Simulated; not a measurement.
# Resistivity of Ca from phonon scattering

Calcium (Ca) in the cubic space group Fm3̄m; a = 5.524 Å. Computed with PBE: phonons by linear response on 4 × 4 × 4 wavevectors and couplings interpolated to a 16 × 16 × 16 mesh, at the computed lattice constants.

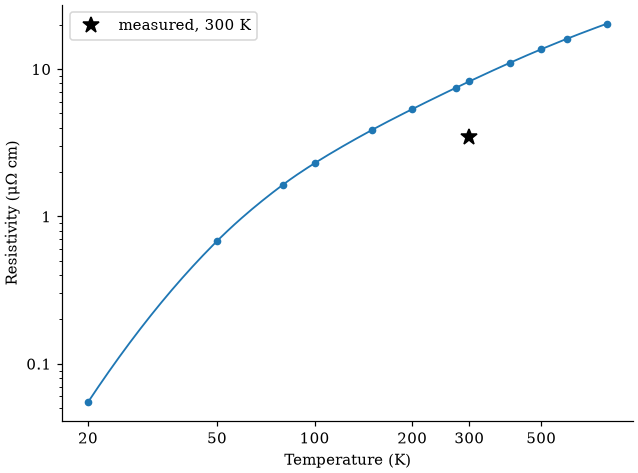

At 300 K scattering by phonons gives 8.25 μΩ cm. The measured resistivity of Ca is 3.45 μΩ cm, so the calculation is 139 % too high. Above room temperature the resistivity rises as T to the power 0.92, almost in proportion to T. Between the two finest meshes of electron states the value at 300 K still changes by 3 %. Impurities, defects and surfaces, which add to the resistivity of a real sample, are left out.

Run time: 3.2 min on 4 threads of Arm Neoverse V1, shared host (DFPT phonons and electron-phonon coupling, PBE, Ca, 1 atom, k-mesh 12×12×12, cutoff 420 eV, q-mesh 4×4×4, dense mesh 16×16×16).
